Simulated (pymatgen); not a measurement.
# Ti₃O₅: X-ray and neutron lines compared

Ti₃O₅ in the monoclinic space group C2/c, with a = 10.115 Å, b = 5.074 Å, c = 7.182 Å and β = 112.0°. The two patterns below are simulations from the same structure, for Cu Kα radiation (1.5418 Å) and neutrons of 1 Å (without magnetic scattering). The axis Q = 4π sin θ/λ doesn’t depend on the wavelength, so lines of the same planes stand at the same place.

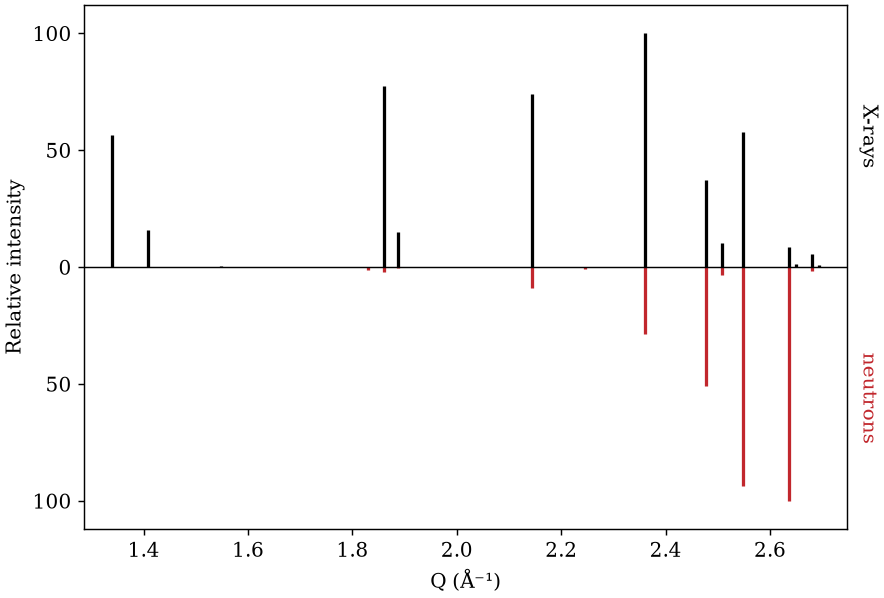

In the range that both cover, (310) (d = 2.661 Å) is the strongest line with X-rays and (402̄) (d = 2.383 Å) with neutrons. (402̄) goes from 9 % with X-rays to 100 % with neutrons. (202̄) goes from 77 % with X-rays to 2 % with neutrons. X-rays scatter from electrons, so Ti with 22 of them outweighs O with 8, and the atoms' scattering falls off towards high Q. Neutrons scatter from nuclei, without such a fall-off, and with scattering lengths that have nothing to do with the number of electrons: −3.4 fm for Ti and 5.8 fm for O. The negative sign of Ti means a phase opposite to that of the other nuclei. The X-ray pattern was computed with the atoms at rest, the neutron pattern with B factors of 1.4 to 2.5 Å². Both patterns are scaled to their strongest line in the range shown; lines under about 0.5 % are missing.

Measured cost of the runs behind these results (pymatgen, Ti3O5), all on 1 thread of Arm Neoverse V2, shared host:

| run | wall time |
| --- | --- |
| X-ray powder pattern | 1.1 s |
| neutron powder pattern | 1.2 s |
